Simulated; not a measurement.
# ε₂ of Si: LDA, PBEsol and PBE compared

Si in the cubic space group Fd3̄m, with a = 5.427 Å. The same cell was run with LDA, PBEsol and PBE on 10 × 10 × 10 k-points, from independent transitions between the bands. The plot shows ε₂.

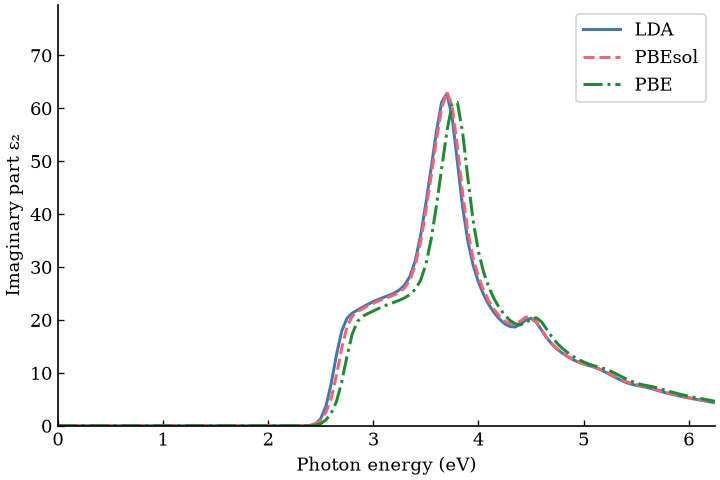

```
functional  smallest vertical gap (eV)     ε∞  one peak of ε₂ (eV)
       LDA                        2.53  14.12                  3.7
    PBEsol                        2.52  14.01                  3.7
       PBE                        2.56  13.50                  3.8
```

The vertical gaps agree to within 0.04 eV. Small bumps can be left over from the k-mesh. Local fields are left out. With LDA the smallest gap of all, 0.47 eV on the mesh, is indirect; the weak absorption that sets in there needs phonons and is missing here. All of these functionals as a rule give too small a gap.

The crystal structure behind this run, an ordinary form of Si, was measured under non-ambient conditions.

Values given without a source come from calculations.

Wall times of the underlying runs (SCF and optical response, Si, 2 atoms, k-mesh 7×7×7, cutoff 420 eV, dense mesh 10×10×10), all on 4 threads of Arm Neoverse N1, shared host:

| level | wall time |
| --- | --- |
| PBE | 5.6 s |
| LDA | 5.6 s |
| PBEsol | 5.6 s |
